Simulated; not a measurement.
# Structure of NbC

NbC (space group P6₃/mmc, No. 194), a = 3.095 Å and c = 5.299 Å. This is the relaxed structure, by PBEsol.

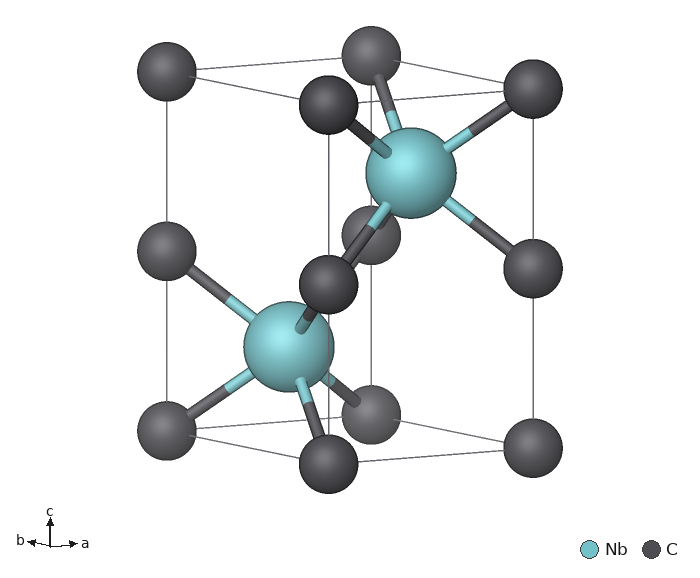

Thin lines mark the conventional cell.

Each Nb has six C neighbours, 2.22 Å away, at the corners of a regular trigonal prism. The NbC₆ trigonal prisms share edges and corners with one another. Each C is bound to six Nb. The bonds link all atoms into one three-dimensional net.

With 2 formula units in a cell of 43.9 Å³ the density is 7.93 g/cm³. NbC normally takes another structure (Fm3̄m).

Run time: 6.3 s on 4 threads of Arm Neoverse V2, shared host (cell relaxation, PBEsol, NbC, 4 atoms, k-mesh 15×15×8, cutoff 420 eV).
